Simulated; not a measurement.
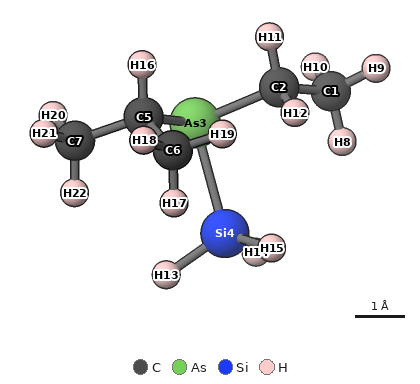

Figure 1. The structure as given in the input (ball-and-stick view, seen at a tilt; atoms are numbered from 1 in the order of the input). Bond lengths as drawn: As–C 1.98 to 2.00 Å, As–Si 2.36 Å, C–C 1.52 Å, C–H 1.09 to 1.10 Å and H–Si 1.49 Å.

**Molecular dynamics, with input and output: C₅H₁₅AsSi (part 1 of 3)**

System: C₅H₁₅AsSi, SMILES CC[As]([SiH3])C(C)C.
Method: RKS r2SCAN-d3bj/def2-SVP.

The geometry comes from this level: PBE0-D4/def2-TZVP. Figures and captions count atoms from 1; the log counts them from 0 in places.

**Input file**
```yaml
crystal:
  periodic: [false, false, false]
  atoms:
    - {symbol: C, position_ang: [-0.832436, -2.638378, -1.437966]}
    - {symbol: C, position_ang: [-0.166019, -1.866386, -0.313287]}
    - {symbol: As, position_ang: [0.572909, -0.139027, -0.950395]}
    - {symbol: Si, position_ang: [-1.494754, 0.985771, -1.149760]}
    - {symbol: C, position_ang: [1.195855, 0.633719, 0.784284]}
    - {symbol: C, position_ang: [0.153472, 0.727928, 1.881512]}
    - {symbol: C, position_ang: [1.848356, 1.978901, 0.510807]}
    - {symbol: H, position_ang: [-1.706234, -2.108156, -1.826431]}
    - {symbol: H, position_ang: [-1.172294, -3.619049, -1.094086]}
    - {symbol: H, position_ang: [-0.147851, -2.797011, -2.274649]}
    - {symbol: H, position_ang: [0.686605, -2.423461, 0.085098]}
    - {symbol: H, position_ang: [-0.863198, -1.697378, 0.509442]}
    - {symbol: H, position_ang: [-1.293370, 2.455138, -1.017068]}
    - {symbol: H, position_ang: [-2.065092, 0.720220, -2.497920]}
    - {symbol: H, position_ang: [-2.496774, 0.550688, -0.134735]}
    - {symbol: H, position_ang: [1.972298, -0.077122, 1.090745]}
    - {symbol: H, position_ang: [-0.627426, 1.450213, 1.625788]}
    - {symbol: H, position_ang: [0.613447, 1.067951, 2.816174]}
    - {symbol: H, position_ang: [-0.329967, -0.229464, 2.083433]}
    - {symbol: H, position_ang: [2.630144, 1.904421, -0.248257]}
    - {symbol: H, position_ang: [2.299771, 2.380262, 1.423851]}
    - {symbol: H, position_ang: [1.113260, 2.710221, 0.162021]}
basis:
  gaussian: {orbitals: def2-SVP}
hamiltonian: {xc: {name: r2SCAN}, dispersion: d3bj}
md: {timestep: 1 fs, n_steps: 20, ensemble: nvt_langevin, temperature: 1500, initial_velocities: maxwell_boltzmann, friction: 0.01, seed: 458}
```

Command:
```bash
dft run in.yaml --threads 4 --pin off --events-out ev --progress --plain --max-ram 66560MiB --backend cuda --devices 0, --max-vram 37GiB
```

**Log**
```
Warning: the engine holds no damping parameters fitted to this dispersion correction and functional, so the run takes those fitted to r2scan beside the three-body term, which d3bj leaves out (hamiltonian.dispersion, under Limitations)
Functional definition: r2SCAN
  name "r2SCAN"
  cite "Furness, Kaplan, Ning, Perdew & Sun, J. Phys. Chem. Lett. 11, 8208 (2020) doi:10.1021/acs.jpclett.0c02405"
  cite "Furness, Kaplan, Ning, Perdew & Sun, J. Phys. Chem. Lett. 11, 9248 (2020) doi:10.1021/acs.jpclett.0c03077"
  parent r2scan
  parameter k0 = 0.174
  parameter k1 = 0.065
  parameter a1 = 4.9479
  exchange = r2scan_x(k0 = k0, k1 = k1, a1 = a1)
  correlation = r2scan_c
2219 factors; their error is unknown
mean field evaluation 1: about -74115.1009 eV, gradient 7.9e1 eV
mean field evaluation 2: about -74095.9877 eV, gradient 1.1e2 eV
mean field evaluation 4: about -74130.8765 eV, gradient 6.9e0 eV
mean field evaluation 8: about -74130.9985 eV, gradient 1.9e-1 eV
mean field evaluation 16: about -74130.8689 eV, gradient 7.5e-4 eV
mean field -74130.86890239 eV, -2724.2591844553 hartree, gradient 2.3e-5 eV, S^2 0.000000; 0 other end points of the search recorded, 0 dependent functions left out
the calculation of the forces begins
reference -74130.86891582 eV, -2724.2591849488 hartree; 46, 46 occupied and 149, 149 virtual orbitals, 2219 factors
md step     0: t =     0.00 fs  T =  1431.8 K  F+E_penalty+E_count = -74131.06583443 eV  E_kin = 4.071690 eV  (31 SCF iters)
these checks for a lower state are left out or cut short: starts, cluster_reference, orbital_swaps, neighbouring_geometries, increment
2219 factors; their error is unknown
mean field -74130.42466483 eV, -2724.2428590261 hartree, gradient 2.4e-5 eV, S^2 0.000000; 0 other end points of the search recorded, 0 dependent functions left out
[... from here on the field's lines of each further geometry are left out, up to the last ...]
md step     1: t =     1.00 fs  T =  1271.3 K  F+E_penalty+E_count = -74130.62153751 eV  E_kin = 3.615299 eV  (30 SCF iters, 3 dispersion substeps)
md step     2: t =     2.00 fs  T =   977.5 K  F+E_penalty+E_count = -74129.67435178 eV  E_kin = 2.779626 eV  (29 SCF iters, 3 dispersion substeps)
md step     3: t =     3.00 fs  T =   766.5 K  F+E_penalty+E_count = -74128.96102419 eV  E_kin = 2.179757 eV  (30 SCF iters, 3 dispersion substeps)
md step     4: t =     4.00 fs  T =   681.8 K  F+E_penalty+E_count = -74128.71836014 eV  E_kin = 1.938846 eV  (30 SCF iters, 3 dispersion substeps)
md step     5: t =     5.00 fs  T =   721.2 K  F+E_penalty+E_count = -74128.83368644 eV  E_kin = 2.050971 eV  (30 SCF iters, 3 dispersion substeps)
md step     6: t =     6.00 fs  T =   844.5 K  F+E_penalty+E_count = -74129.10528497 eV  E_kin = 2.401483 eV  (29 SCF iters, 3 dispersion substeps)
md step     7: t =     7.00 fs  T =   901.0 K  F+E_penalty+E_count = -74129.23122954 eV  E_kin = 2.562306 eV  (30 SCF iters, 3 dispersion substeps)
md step     8: t =     8.00 fs  T =   740.6 K  F+E_penalty+E_count = -74128.92805146 eV  E_kin = 2.106091 eV  (32 SCF iters, 3 dispersion substeps)
md step     9: t =     9.00 fs  T =   565.2 K  F+E_penalty+E_count = -74128.43717788 eV  E_kin = 1.607212 eV  (31 SCF iters, 3 dispersion substeps)
md step    10: t =    10.00 fs  T =   677.9 K  F+E_penalty+E_count = -74128.77284359 eV  E_kin = 1.927783 eV  (32 SCF iters, 3 dispersion substeps)
md step    11: t =    11.00 fs  T =   865.5 K  F+E_penalty+E_count = -74129.42618596 eV  E_kin = 2.461337 eV  (32 SCF iters, 3 dispersion substeps)
md step    12: t =    12.00 fs  T =   905.4 K  F+E_penalty+E_count = -74129.47000482 eV  E_kin = 2.574687 eV  (32 SCF iters, 3 dispersion substeps)
md step    13: t =    13.00 fs  T =   901.5 K  F+E_penalty+E_count = -74129.29338430 eV  E_kin = 2.563496 eV  (30 SCF iters, 3 dispersion substeps)
md step    14: t =    14.00 fs  T =   913.5 K  F+E_penalty+E_count = -74129.18600342 eV  E_kin = 2.597824 eV  (31 SCF iters, 3 dispersion substeps)
md step    15: t =    15.00 fs  T =   888.0 K  F+E_penalty+E_count = -74129.06706627 eV  E_kin = 2.525333 eV  (30 SCF iters, 3 dispersion substeps)
md step    16: t =    16.00 fs  T =   868.1 K  F+E_penalty+E_count = -74128.96334529 eV  E_kin = 2.468531 eV  (30 SCF iters, 3 dispersion substeps)
md step    17: t =    17.00 fs  T =   940.4 K  F+E_penalty+E_count = -74128.88925613 eV  E_kin = 2.674242 eV  (31 SCF iters, 3 dispersion substeps)
md step    18: t =    18.00 fs  T =   994.7 K  F+E_penalty+E_count = -74128.87861849 eV  E_kin = 2.828510 eV  (32 SCF iters, 3 dispersion substeps)
md step    19: t =    19.00 fs  T =  1101.0 K  F+E_penalty+E_count = -74128.93372176 eV  E_kin = 3.130807 eV  (32 SCF iters, 3 dispersion substeps)
the calculation of the forces begins
reference -74128.71094075 eV, -2724.1798808276 hartree; 46, 46 occupied and 149, 149 virtual orbitals, 2219 factors
2219 factors; their error is unknown
mean field -74128.71092730 eV, -2724.1798803334 hartree, gradient 2.0e-5 eV, S^2 0.000000; 1 other end points of the search recorded, 0 dependent functions left out
the calculation of the forces begins
reference -74128.71094075 eV, -2724.1798808276 hartree; 46, 46 occupied and 149, 149 virtual orbitals, 2219 factors
md step    20: t =    20.00 fs  T =  1064.7 K  F+E_penalty+E_count = -74128.90578528 eV  E_kin = 3.027576 eV  (31 SCF iters, 3 dispersion substeps)
```

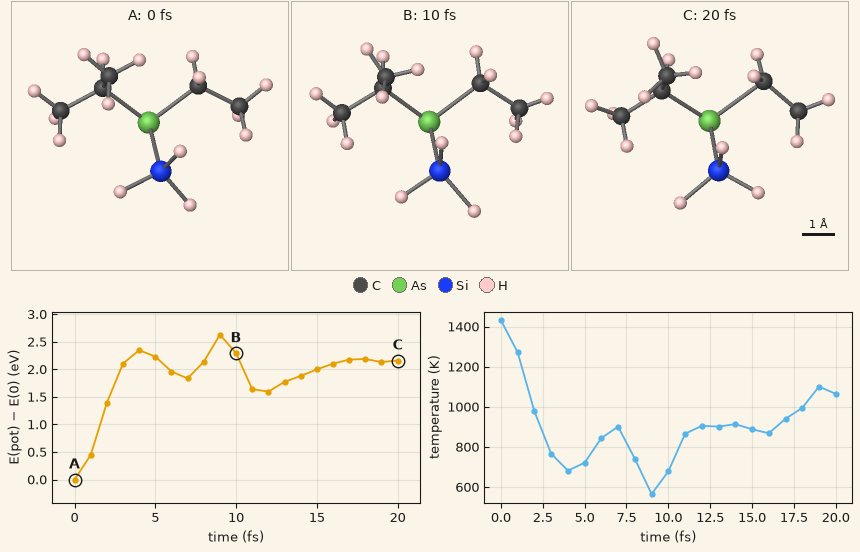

Figure 2. Frames of the molecular dynamics (ball-and-stick, seen at a tilt) above the curves, on which the letters mark them. The trajectory kept here has 21 frames over 20 fs. The temperature starts at 1432 K, ranges from 565 to 1432 K and averages 920 K over the second half. The potential energy ends 2.160 eV above its first value. After an unweighted best fit of the last frame on the first, the root-mean-square displacement is 0.38 Å, and H17 has moved furthest (0.73 Å).

```
Total energy: -74128.90579873 eV, -2724.1870417263 hartree
Atom 0 at    -0.814973    -2.575138    -1.543766 Å, force     2.202043     0.417408     0.163104 eV/Å
Atom 1 at    -0.178407    -2.098046    -0.248897 Å, force     0.095023     3.511263    -0.213806 eV/Å
Atom 2 at     0.624071    -0.221453    -0.913402 Å, force    -0.685816     0.083882    -0.438069 eV/Å
Atom 3 at    -1.450378     1.049167    -1.105736 Å, force     0.671091     1.031611     1.274644 eV/Å
Atom 4 at     1.163899     0.715627     0.770908 Å, force     0.600516    -2.981592     1.715579 eV/Å
Atom 5 at     0.140925     0.838691     1.948880 Å, force     4.474512     3.452669     0.618269 eV/Å
Atom 6 at     1.825833     2.037252     0.360313 Å, force     0.819631    -0.019225     3.554765 eV/Å
Atom 7 at    -1.489688    -1.840055    -1.963628 Å, force     0.000763     0.401666    -0.638457 eV/Å
Atom 8 at    -1.366965    -3.434362    -1.432011 Å, force    -1.971167    -2.574771     0.789517 eV/Å
Atom 9 at    -0.002720    -2.978245    -2.228357 Å, force    -0.675486     1.155552     0.221092 eV/Å
Atom 10 at     0.715990    -2.622996     0.067742 Å, force     0.162080    -0.445244     0.355162 eV/Å
Atom 11 at    -0.739177    -1.580074     0.593806 Å, force    -0.087958    -1.603289    -0.742006 eV/Å
Atom 12 at    -1.179457     2.566151    -1.476556 Å, force    -0.168714    -1.288601     0.248240 eV/Å
Atom 13 at    -2.418119     0.475279    -1.987168 Å, force    -0.692882    -0.441625    -1.194952 eV/Å
Atom 14 at    -2.252076     1.021144     0.205169 Å, force     0.458146     0.149577    -0.363404 eV/Å
Atom 15 at     1.854955    -0.199989     1.067403 Å, force    -0.286490     2.105927    -0.180670 eV/Å
Atom 16 at    -0.064249     1.924258     1.954580 Å, force    -0.996928    -0.249725     0.101214 eV/Å
Atom 17 at     0.552036     0.695252     2.999871 Å, force     0.587957     0.072877    -1.048260 eV/Å
Atom 18 at    -0.660892     0.243105     2.026113 Å, force    -3.771528    -2.376337    -0.649848 eV/Å
Atom 19 at     2.777204     1.824615    -0.127738 Å, force     0.026442     0.448461    -0.560234 eV/Å
Atom 20 at     2.006920     2.802293     1.260069 Å, force     0.012080    -1.834328    -1.295914 eV/Å
Atom 21 at     1.079059     2.567855    -0.158677 Å, force    -0.773317     0.983845    -1.715966 eV/Å
Dipole moment:     0.065721    -0.175136     0.199222 e Å
```

**Trajectory as extended XYZ (Å, eV, eV/Å), 21 frames, from step=0 to step=20**
```
22
Properties=species:S:1:pos:R:3:forces:R:3 step=0 time_fs=0.0 energy=-74131.06583 temperature=1431.8
C    -0.8324   -2.6384   -1.4380    0.0757   0.0646   0.1337
C    -0.1660   -1.8664   -0.3133   -0.0297   0.0967  -0.2164
As    0.5729   -0.1390   -0.9504    0.1464   0.0172  -0.2663
Si   -1.4948    0.9858   -1.1498    0.0296  -0.0187   0.0148
C     1.1959    0.6337    0.7843   -0.1617   0.1113  -0.0458
C     0.1535    0.7279    1.8815    0.0989  -0.0248  -0.0728
C     1.8484    1.9789    0.5108   -0.0199  -0.1187   0.0179
H    -1.7062   -2.1082   -1.8264   -0.2601   0.1419  -0.1209
H    -1.1723   -3.6190   -1.0941   -0.1026  -0.2772   0.0885
H    -0.1479   -2.7970   -2.2746    0.1858  -0.0542  -0.2465
H     0.6866   -2.4235    0.0851    0.2639  -0.1675   0.1390
H    -0.8632   -1.6974    0.5094   -0.2167   0.0358   0.2869
H    -1.2934    2.4551   -1.0171    0.0160   0.1279   0.0074
H    -2.0651    0.7202   -2.4979   -0.0486  -0.0201  -0.1215
H    -2.4968    0.5507   -0.1347   -0.1036  -0.0420   0.0944
H     1.9723   -0.0771    1.0907    0.2383  -0.2283   0.0867
H    -0.6274    1.4502    1.6258   -0.2259   0.2142  -0.0605
H     0.6134    1.0680    2.8162    0.1142   0.0905   0.2625
H    -0.3300   -0.2295    2.0834   -0.1510  -0.2794   0.0777
H     2.6301    1.9044   -0.2483    0.2267  -0.0056  -0.2107
H     2.2998    2.3803    1.4239    0.1268   0.1179   0.2485
H     1.1133    2.7102    0.1620   -0.2023   0.2185  -0.0966
22
Properties=species:S:1:pos:R:3:forces:R:3 step=1 time_fs=1.0 energy=-74130.62154 temperature=1271.3
C    -0.8237   -2.6317   -1.4435   -1.7880  -1.7644   1.2423
C    -0.1626   -1.8724   -0.3111   -0.4280  -0.2008   0.1380
As    0.5739   -0.1426   -0.9493    0.1232  -0.1121  -0.1436
Si   -1.4945    0.9865   -1.1519    0.2723   0.3378   1.6462
C     1.1998    0.6287    0.7792   -1.0817   1.1524  -0.2343
C     0.1547    0.7528    1.8864   -0.7125  -1.7732  -0.2911
C     1.8406    1.9760    0.5112   -1.0442   0.1032  -3.1074
H    -1.6935   -2.0599   -1.8248    0.0239  -0.1826   0.0659
H    -1.2587   -3.6989   -1.0685    1.0522   2.2576  -0.9146
H    -0.1681   -2.7664   -2.2814    0.6643  -0.4125  -0.7578
H     0.6621   -2.4430    0.1241    0.4164  -0.1283  -0.0015
H    -0.9007   -1.7753    0.4988    0.0014   0.3567   0.1384
H    -1.2941    2.4676   -1.0490    0.0606  -0.0190   0.0378
H    -2.0582    0.7524   -2.4385   -0.6144  -0.3584  -1.2680
H    -2.4752    0.5863   -0.0563    0.1896   0.0560  -0.3748
H     1.9760   -0.0339    1.0948    0.8248  -1.0020   0.3994
H    -0.6612    1.4685    1.6696    0.2606   0.0074  -0.1133
H     0.6521    1.0621    2.8091   -0.0222   0.0166   0.4125
H    -0.3463   -0.2730    2.0339    0.5714   1.3186   0.1688
H     2.6282    1.9305   -0.2858   -0.3226  -0.1026   0.4822
H     2.2768    2.3577    1.3798    0.8474   0.9840   1.8564
H     1.0694    2.7069    0.1003    0.7055  -0.5346   0.6185
22
Properties=species:S:1:pos:R:3:forces:R:3 step=2 time_fs=2.0 energy=-74129.67435 temperature=977.5
C    -0.8155   -2.6276   -1.4478   -2.8569  -2.0664   1.3732
C    -0.1595   -1.8791   -0.3109   -1.0655  -0.5243   0.8209
As    0.5747   -0.1460   -0.9483    0.0962  -0.2409  -0.0734
Si   -1.4942    0.9871   -1.1534    0.6182   0.7323   3.1670
C     1.2037    0.6223    0.7737   -1.8967   2.1090  -0.3854
C     0.1565    0.7749    1.8904   -1.1525  -2.9065  -0.4187
C     1.8320    1.9747    0.5104   -1.5924   0.1592  -5.1335
H    -1.6783   -2.0129   -1.8277    0.2769  -0.5405   0.2619
H    -1.3382   -3.7595   -1.0556    1.7056   3.2099  -1.3039
H    -0.1803   -2.7350   -2.2966    0.8643  -0.6737  -0.9494
H     0.6391   -2.4633    0.1570    0.5266  -0.0571  -0.1305
H    -0.9437   -1.8521    0.4950    0.5232   0.6610  -0.2926
H    -1.2946    2.4816   -1.0805    0.0975  -0.1975   0.0737
H    -2.0616    0.7825   -2.3900   -1.1890  -0.6546  -2.3644
H    -2.4502    0.6203    0.0163    0.3927   0.1120  -0.7852
H     1.9802   -0.0019    1.0976    1.3614  -1.6148   0.6889
H    -0.6915    1.4846    1.7076    0.7379  -0.2061  -0.1427
H     0.6933    1.0543    2.8076   -0.2777  -0.0914   0.3122
H    -0.3587   -0.3135    1.9840    0.9926   2.3760   0.4130
H     2.6215    1.9537   -0.3155   -0.5902  -0.2053   0.9568
H     2.2588    2.3486    1.3590    1.2468   1.5135   2.7513
H     1.0391    2.7004    0.0437    1.1811  -0.8938   1.1609
```

Cost: the run behind this (22 atoms in its input) took 29 s on one NVIDIA H100 GPU, with 4 threads of AMD EPYC 7R13. The host and GPU were shared with other jobs. The program was a development build.
